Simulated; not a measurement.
# Bands by layer and vacuum level of bilayer GaS, part 3 of 4

Wanted: the bands by layer, the work function or ionisation potential, and valence spectra of bilayer GaS.

DFT, PBE, plane-wave PAW, default files, scalar-relativistic.

So far, gap on the k-mesh (eV): step 2 (the crystal that the slab is cut from) 1.58.

### 4. Layer-resolved bands, DOS and potential (continued)

The DOS has structure finer than the step of the table below, so its rows give means over 2 eV, whole bins alone (the curve runs from -16.6 to 5.62 eV). Peaks (eV: height): total -14.4: 84.9; S 3p -6.1: 2.64, -3.8: 4.35, -2.0: 7.68, -0.5: 2.49; Ga 4p -3.8: 1.99, 2.7: 2.46, 4.7: 4.15, 5.4: 6.08; S 3s -14.7: 2.65, -11.9: 5.40, -6.2: 0.806; Ga 4s -6.9: 2.51, -6.2: 2.82, -4.1: 0.453, 3.4: 2.92.

DOS against E, zero at the valence-band maximum; means over each step; values in states/eV/cell:

```csv
E (eV),total,S 3p,Ga 4p,S 3s,Ga 4s,Ga 3d
-14,20.7,0.0839,0.196,0.748,0.163,19.5
-12,3.33,0.0410,0.588,2.07,0.201,0.427
-10,0,0,0,0,0,0
-8,0.222,0.0850,0.0120,0.00373,0.118,9.1e-4
-6,3.04,1.17,0.401,0.225,1.20,0.0144
-4,3.32,2.04,0.819,0.139,0.273,0.0181
-2,6.29,4.72,1.21,0.0940,0.179,0.0406
0,1.13,0.746,0.250,0.0101,0.0928,0.00495
2,1.82,0.539,0.694,0.119,0.314,0.00656
4,4.28,0.978,1.60,0.233,0.897,0.00604
```

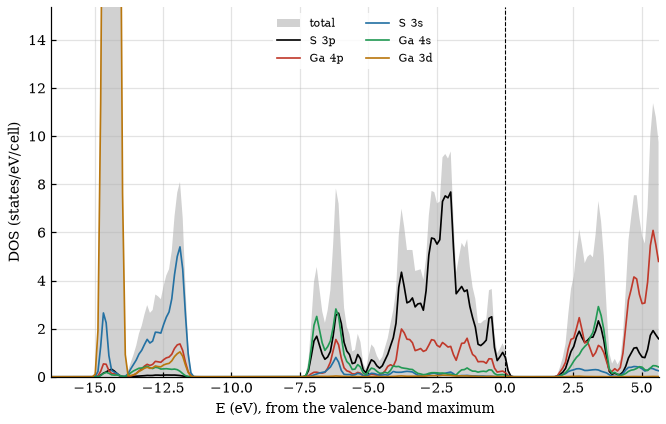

DOS against E. The peaks of deep states run off the scale.

Simulated valence spectra by photon energy, shown to 13 eV, since a deeper line would dwarf them at some energies; the 100 % can be that line's tail at the edge; this run's widths, added to any smearing of the DOS itself: Gaussian 0.2 eV, Lorentzian 0.1 eV plus 0.05 an eV of depth. The intensity by binding energy, zero at the valence-band maximum; values in % of the maximum within 13 eV:

```csv
binding energy (eV),21.2 eV,100 eV,150 eV,1486.7 eV,8047.8 eV
0,12.1,6.53,5.17,6.13,5.66
2,92.3,45.3,34.5,37.5,25.3
4,35.9,19.0,15.0,22.1,26.9
6,25.2,18.2,14.6,31.5,65.8
8,1.46,5.42,5.28,5.76,5.96
10,0.362,10.5,10.5,10.1,6.57
12,-,62.2,59.3,85.0,99.2
```

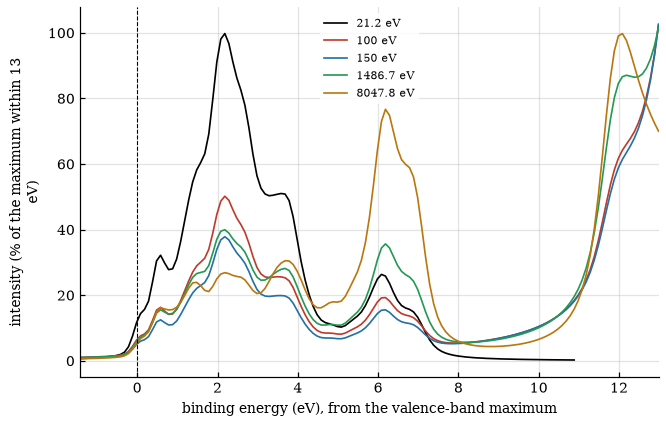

Intensity, plotted against binding energy.

Maxima picked by a test of local sharpness, so broad peaks and shoulders can be missing; peaks within 0.45 eV of a curve's cut are left out. Valence peaks, by row:

```csv
photon energy (eV),binding energy (eV),height (% of the maximum within 13 eV),main shell,its share (%)
21.2,6.107,26.48,S 3p,87.44
21.2,3.607,51.07,S 3p,87.94
21.2,2.157,100,S 3p,94.5
21.2,0.5574,32.48,S 3p,91.14
100,14.36,841.6,Ga 3d,99.42
100,6.157,19.42,S 3p,56.1
100,2.207,50.21,S 3p,90.89
100,0.5574,16.45,S 3p,86.83
150,14.36,862.4,Ga 3d,99.57
150,6.157,15.64,S 3p,51.25
150,2.157,37.86,S 3p,88.31
150,0.5574,12.6,S 3p,83.05
1487,14.36,666.1,Ga 3d,98.03
1487,12.16,87.1,S 3s,49.98
1487,6.157,35.69,Ga 4s,46.21
1487,3.657,28.19,S 3p,49.85
1487,2.157,40.07,S 3p,72.24
1487,0.5574,15.62,S 3p,58.09
8048,14.41,139,Ga 3d,81.7
8048,12.06,100,S 3s,82.85
8048,6.207,76.88,Ga 4s,75.32
8048,3.707,30.62,Ga 4s,41.9
8048,2.207,26.88,S 3p,40.79
8048,1.457,24.07,Ga 4s,42.95
8048,0.6074,16.21,Ga 4s,54.8
```

The planar mean, electrostatic potential oscillates, so the rows of the table below give means over windows of 2 Å about each position, cut where the curve ends. Its maxima inside the range that stand out by 2 % of the span (Å: eV): 9.8: 2.46, 13.7: 5.23, 17.6: 2.46. Its minima: 8.0: -7.83, 11.7: -7.90, 15.7: -7.90, 19.4: -7.83.

From the valence-band maximum. The planar mean, electrostatic potential by z; means over each step:

```csv
z (Å),"planar mean, electrostatic potential (eV)"
0,5.94
2,5.94
4,5.94
6,4.64
8,-5.58
10,-0.573
12,-4.88
14,2.76
16,-5.45
18,-1.02
20,-3.50
22,5.74
24,5.94
26,5.94
```

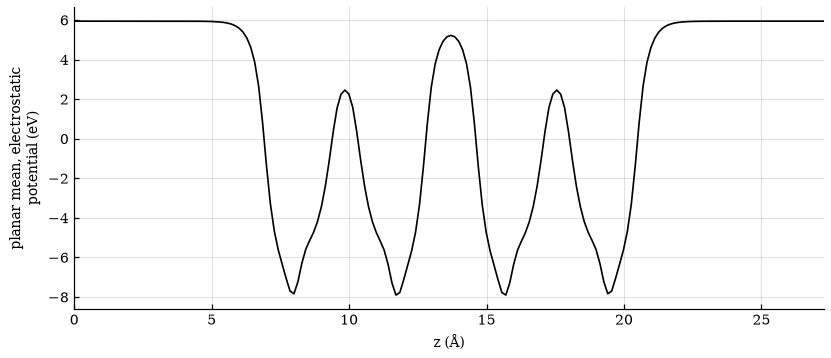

Planar mean, electrostatic potential against z.

The intensity has structure finer than the step of the table below, so its rows give means over 2 eV, whole bins alone (the curve runs from -16.6 to 1.42 eV). Peaks (eV: height): S K-beta -2.3: 99.9; S K-beta, E along x -2.3: 89.4; S K-beta, E along y -2.3: 89.4; S K-beta, E along z -2.2: 121; S L2,3 -12.1: 99.8.

Shapes are the site's partial DOS without matrix elements, which overweights lines from ligand s bands. The intensity by emission energy less the core level's binding energy, zero at the valence-band maximum; means over each step; 7 of 10 lines; values in % of the unpolarised maximum:

```csv
emission energy less the core level's binding energy (eV),S K-beta,"S K-beta, E along x","S K-beta, E along y","S K-beta, E along z","S L2,3",Ga K-beta valence,"Ga K-beta valence, E along x"
-14,1.65,1.67,1.67,1.59,33.4,23.2,24.8
-12,1.43,1.54,1.54,1.20,74.4,34.4,39.7
-10,1.51,1.71,1.71,1.13,7.88,16.4,17.5
-8,6.57,8.40,8.40,2.92,2.74,18.5,14.1
-6,22.9,28.8,28.8,10.9,9.59,40.4,27.7
-4,47.4,47.1,47.1,48.1,6.59,75.5,71.5
-2,84.1,76.2,76.2,100,4.61,92.5,81.9
0,23.2,14.4,14.4,40.9,0.818,42.0,25.0
```

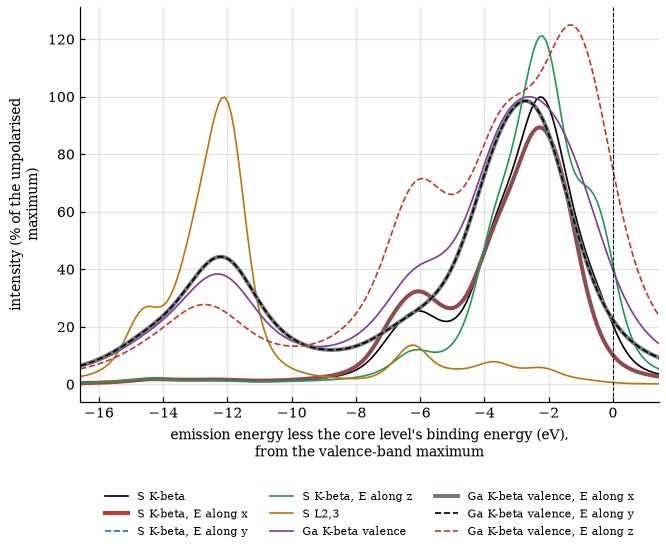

Intensity against emission energy less the core level's binding energy.

Sums over each group's atoms; left-over states aren't shared out by site. Site centres, by row:

```csv
group,element,shell,occupied states,centre of occupied part (eV),centre up to the window's top (eV)
layer 1,S,3s,1.644,-11.49,-9.612
layer 1,S,3p,4.447,-3.048,-1.784
layer 2,Ga,4s,1.114,-6.555,-2.766
layer 2,Ga,4p,1.727,-5.189,-0.1119
layer 2,Ga,3d,9.988,-14.27,-14.26
layer 3,Ga,4s,1.117,-6.563,-2.8
layer 3,Ga,4p,1.751,-5.191,-0.1641
layer 3,Ga,3d,9.987,-14.29,-14.28
other layers,S,3s,4.931,-11.5,-9.638
other layers,S,3p,13.32,-3.093,-1.82
other layers,Ga,4s,2.231,-6.559,-2.783
other layers,Ga,4p,3.478,-5.19,-0.1381
other layers,Ga,3d,19.97,-14.28,-14.27
```

Shapes are the site's partial DOS without matrix elements, which overweights lines from ligand s bands. Emission peaks, by row:

```csv
line,energy (eV),height (%)
S K-beta,-6.057,25.6
S K-beta,-2.257,100
"S K-beta, E along x",-6.057,32.38
"S K-beta, E along x",-2.257,89.4
"S K-beta, E along y",-6.057,32.38
"S K-beta, E along y",-2.257,89.4
"S K-beta, E along z",-6.107,12.07
"S K-beta, E along z",-2.207,121.3
"S L2,3",-12.11,100
"S L2,3",-6.257,13.67
"S L2,3",-3.707,7.897
Ga K-beta valence,-12.31,38.4
Ga K-beta valence,-2.607,100
"Ga K-beta valence, E along x",-12.21,44.39
"Ga K-beta valence, E along x",-2.707,98.58
"Ga K-beta valence, E along y",-12.21,44.39
"Ga K-beta valence, E along y",-2.707,98.58
"Ga K-beta valence, E along z",-12.71,27.77
"Ga K-beta valence, E along z",-5.957,71.57
"Ga K-beta valence, E along z",-1.307,125
Ga L3-N1,-12.81,21.73
Ga L3-N1,-6.407,100
Ga L3-N1,-1.307,20.68
```

The spectra weight each projected shell by its atomic cross section (Dirac–Hartree–Slater) and angular factor, for unpolarised light with the analyser at 60° from the beam. Broadening, on top of any smearing of the DOS itself: a Gaussian of 0.2 eV and a Lorentzian of 0.1 eV plus 0.05 times the binding energy (full widths), Fermi edge at 300 K. Each atom is damped by exp[−depth/(λ cos θ)], θ = 60° from the normal, λ from the universal curve. Curves are cut 10 eV under the photon energy, above any shell that the free atom's threshold puts out of reach, or at the lower edge of the window: 10.9 eV at 21.2 eV, 16.6 eV at 100 eV, 16.6 eV at 150 eV, 16.6 eV at 1486.7 eV and 16.6 eV at 8047.8 eV. Dipole terms alone, which is rough above 3 keV; no background, satellites or final-state effects.

Share of each shell in the spectrum's area (%), by photon energy:

```csv
shell,21.2 eV,100 eV,150 eV,1486.7 eV,8047.8 eV
S 3s,0.0,2.9,2.2,9.3,35.5
S 3p,91.3,8.4,6.2,6.2,4.9
Ga 4s,0.2,0.5,0.4,3.7,26.5
Ga 4p,8.5,0.2,0.2,2.1,4.6
Ga 3d,0.0,88.0,90.9,78.7,28.4
```

Cross sections used, in Mb an electron:

```csv
shell,21.2 eV,100 eV,150 eV,1486.7 eV,8047.8 eV
S 3s,-,0.12,0.067,9.8e-4,1.5e-5
S 3p,1.1,0.13,0.071,2.5e-4,8.4e-7
Ga 4s,0.0091,0.038,0.022,5.8e-4,1.6e-5
Ga 4p,0.35,0.0097,0.0076,2.1e-4,1.9e-6
Ga 3d,-,0.81,0.57,0.0015,2.2e-6
```

Regions along c: top from 17.6 to 23.9 Å, middle from 11.4 to 16.0 Å.

States with weight above 0.08 nearest the zero at K of the zone, within the window kept, -6.9 to 5.4 eV (levels that the program groups as degenerate share a row):

```csv
E (eV),"weight, total","weight, top","weight, middle"
-4.53,1.00,0.15,0.51
-4.42,1.00,0.29,0.30
-4.12,1.00,0.34,0.26
-4.01,1.00,0.21,0.45
-2.57,2.00,0.40,0.76
-1.99,2.00,0.64,0.48
-1.59,2.00,0.46,0.54
2.26,1.00,0.22,0.21
2.53,1.00,0.27,0.15
3.56,2.00,0.50,0.56
```

States with weight above 0.08 nearest the zero at Γ of the zone, within the window kept, -6.9 to 5.4 eV (levels that the program groups as degenerate share a row):

```csv
E (eV),"weight, total","weight, top","weight, middle"
-3.34,1.00,0.25,0.29
-1.21,2.00,0.13,1.51
-1.13,2.00,0.56,0.76
-1.07,2.00,0.87,0.24
-1.03,2.00,0.44,0.98
-0.75,1.00,0.25,0.29
-0.03,1.00,0.26,0.32
2.17,1.00,0.27,0.33
2.55,1.00,0.23,0.36
3.28,1.00,0.23,0.42
```

States with weight above 0.08 nearest the zero at M of the zone, within the window kept, -6.9 to 5.4 eV (levels that the program groups as degenerate share a row):

```csv
E (eV),"weight, total","weight, top","weight, middle"
-2.42,1.00,0.29,0.32
-2.29,1.00,0.32,0.28
-2.27,1.00,0.38,0.20
-2.19,1.00,0.21,0.49
-2.05,1.00,0.16,0.47
-1.68,1.00,0.29,0.18
-1.40,1.00,0.25,0.25
2.07,1.00,0.23,0.24
2.23,1.00,0.15,0.48
2.37,1.00,0.37,0.10
```

The largest force component on a free atom is 0.080 eV/Å. The relaxation held a dispersion term that this run leaves out, so the two needn't agree; the term doesn't enter the levels.

### 5. Density and potential on the grid

The density, the localisation function and the potential are written on the grid, to look at the bonding.

input.yaml

```yaml
crystal:
  lattice:
    - [3.5911839776, 0.0, 0.0]
    - [-1.7955919888, 3.1100565543, 0.0]
    - [0.0, 0.0, 27.4]
  atoms:
    - { symbol: S, position: [0.3333333333, 0.6666666667, 0.7251300574] }
    - { symbol: Ga, position: [0.6666666667, 0.3333333333, 0.6852340725] }
    - { symbol: Ga, position: [0.6666666667, 0.3333333333, 0.595892485] }
    - { symbol: S, position: [0.3333333333, 0.6666666667, 0.5561323158] }
    - { symbol: S, position: [0.6666666667, 0.3333333333, 0.4438676842] }
    - { symbol: Ga, position: [0.3333333333, 0.6666666667, 0.404107515] }
    - { symbol: Ga, position: [0.3333333333, 0.6666666667, 0.3147659275] }
    - { symbol: S, position: [0.6666666667, 0.3333333333, 0.2748699426] }
kpoints:
  mp_grid: { grid: [12, 12, 1] }
scf:
  occupations: { method: fermi_dirac, width: 0.02 }
  n_extra_bands: 8
hamiltonian:
  xc: pbe
  pseudopotentials: { kind: paw }
output:
  forces: true
  write_density: true
  write_potential: true
  elf: true
  volumetric_format: npy
```

Started as:

```bash
> dft run input.yaml --threads 4 --pin off --max-ram 8192MiB --backend cpu --events-out ev --progress --plain --runs-dir out
```

Numbers of over 12 decimals in the logs are rounded to 6 here.

Output:

```text
[...]
Crystal: 8 atoms, lattice volume = 306.025 Å³
Basis set: ecut = 420 eV, 5863 PW (Γ), exchange–correlation on 50×50×384 points (8 copies of the dense FFT grid, shifted against one another)
Bands: 46, of which v1, the nominal top of the filled ones, is band 38 counted from 1 (37 counted from 0)
Symmetry: 12 space group operations
[...]
k-points: 19 of 144
[...]
SCF iter   1: F=—  HF=-18745.526841 eV  |F-HF|=—  |Δ(HF+E_count)|=         —  Δρ=1.43e-3  dr2=3.70e-2  ethr=1.77e-3  ⟨swp⟩=7.9  Hψ=3653  notcnv=0
[...]
SCF iter   8: F=-18745.519854 eV  HF=-18745.519854 eV  |F-HF|=3.27e-9  |Δ(HF+E_count)|=   2.67e-7  Δρ=1.88e-6  dr2=1.04e-8  ethr=1.32e-10  ⟨swp⟩=16.6  Hψ=7297  notcnv=0
SCF 1 converged in 8 iterations: F = -18745.519854 eV  dr2 = 1.04e-8
[...]
SCF converged after 8 iterations
Free energy (F): -18745.519854 eV
[...]
Internal energy: -18745.519854 eV  (E = F + TS)
E sigma→0 (E₀):  -18745.519854 eV
Fermi energy:    1.803457 eV
[...]
--- Forces (eV/Å), atoms counted from 1 ---
  atom   1  S      0.00000000    -0.00000000     0.07558536
  atom   2  Ga    -0.00000000     0.00000000     0.07970521
  atom   3  Ga    -0.00000000     0.00000000    -0.01693340
  atom   4  S     -0.00000000     0.00000000     0.03283277
  atom   5  S      0.00000000     0.00000000    -0.03283277
  atom   6  Ga     0.00000000     0.00000000     0.01693340
  atom   7  Ga     0.00000000    -0.00000000    -0.07970521
  atom   8  S      0.00000000     0.00000000    -0.07558536
  max |Σ_I F_I| component: 1.39e-17 eV/Å
--- Band table (eV; the first three rows and the last of 19) ---
  k-point 0: bands = [... 34 lower, -0.2720, -0.2720, 0.0129, 0.7325, 2.9297, 3.3088, 4.0364, 4.1527, ... 4 higher]
  k-point 1: bands = [... 34 lower, -0.4107, -0.3682, 0.1616, 0.7609, 3.3492, 3.6478, 4.4167, 4.5296, ... 4 higher]
  k-point 2: bands = [... 34 lower, -0.6682, -0.6135, 0.2580, 0.7027, 3.9374, 4.0595, 4.2787, 4.4317, ... 4 higher]
  k-point 18: bands = [... 34 lower, -1.2243, -1.2243, -0.8288, -0.8288, 3.0195, 3.2928, 4.3171, 4.3171, ... 4 higher]
```

Elapsed: 3.4 s, on 4 threads of INTEL XEON PLATINUM 8581C at 2.10GHz (Emerald Rapids), shared host; peak memory 0.9 GiB; 12 s of CPU time.

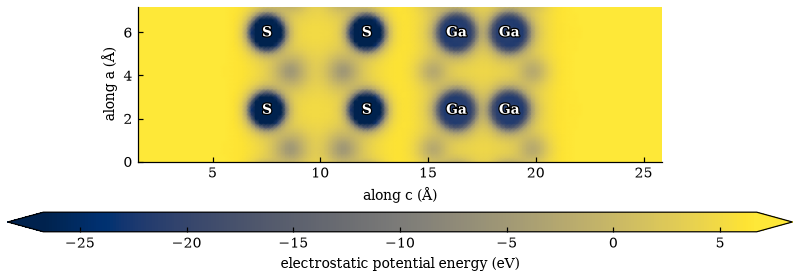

Electrostatic potential energy in the ca plane at fractional y = 0.333, with atoms of Ga and S within 0.2 Å of it. With pseudopotentials it is smooth inside the atoms' cores, unlike the true potential. The far vacuum is left out of the map.

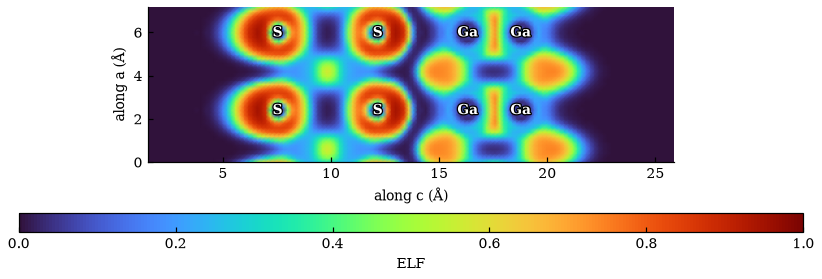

ELF in the ca plane at fractional y = 0.333, with atoms of Ga and S within 0.2 Å of it. It is the smooth field of the valence electrons, not physical close to the nuclei. The far vacuum is left out of the map.

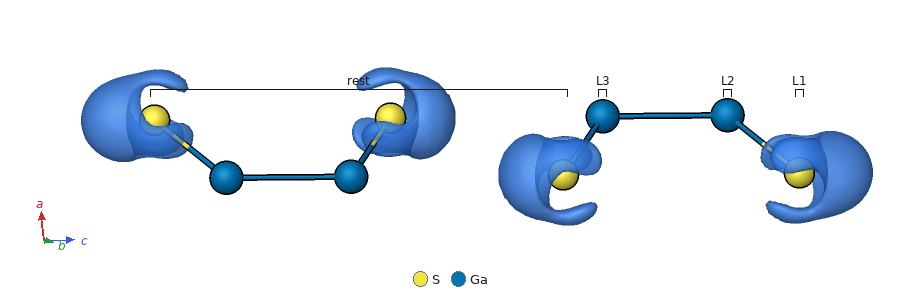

Surface of ELF = 0.85.

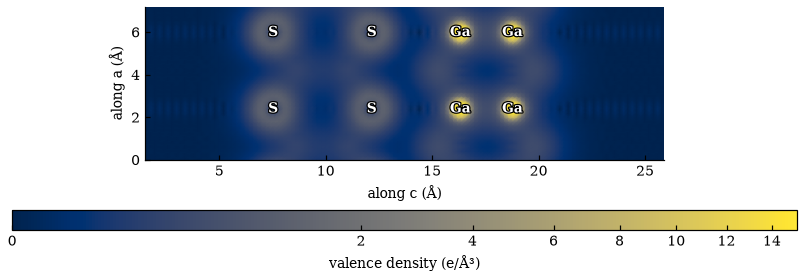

Valence density in the ca plane at fractional y = 0.333, with atoms of Ga and S within 0.2 Å of it. It is the smooth field of the valence electrons, not physical close to the nuclei. The colour scale is stretched toward low values. The far vacuum is left out of the map.

[end of part 3 of 4]

[Logs are printed without paths, hosts, clocks, repeated set-up lines and the standing remarks that a program may print on its own settings, such as how far it seeks lower states.]

[Hosts, paths, dates, database ids (printed as entryN), source tags and the programs' standing remarks are cut or masked in the printed files.]

[Maps of the electrostatic potential energy from the program leave out the sawtooth potential of an applied field or a dipole correction, so their vacuum need not be flat; work functions include it.]
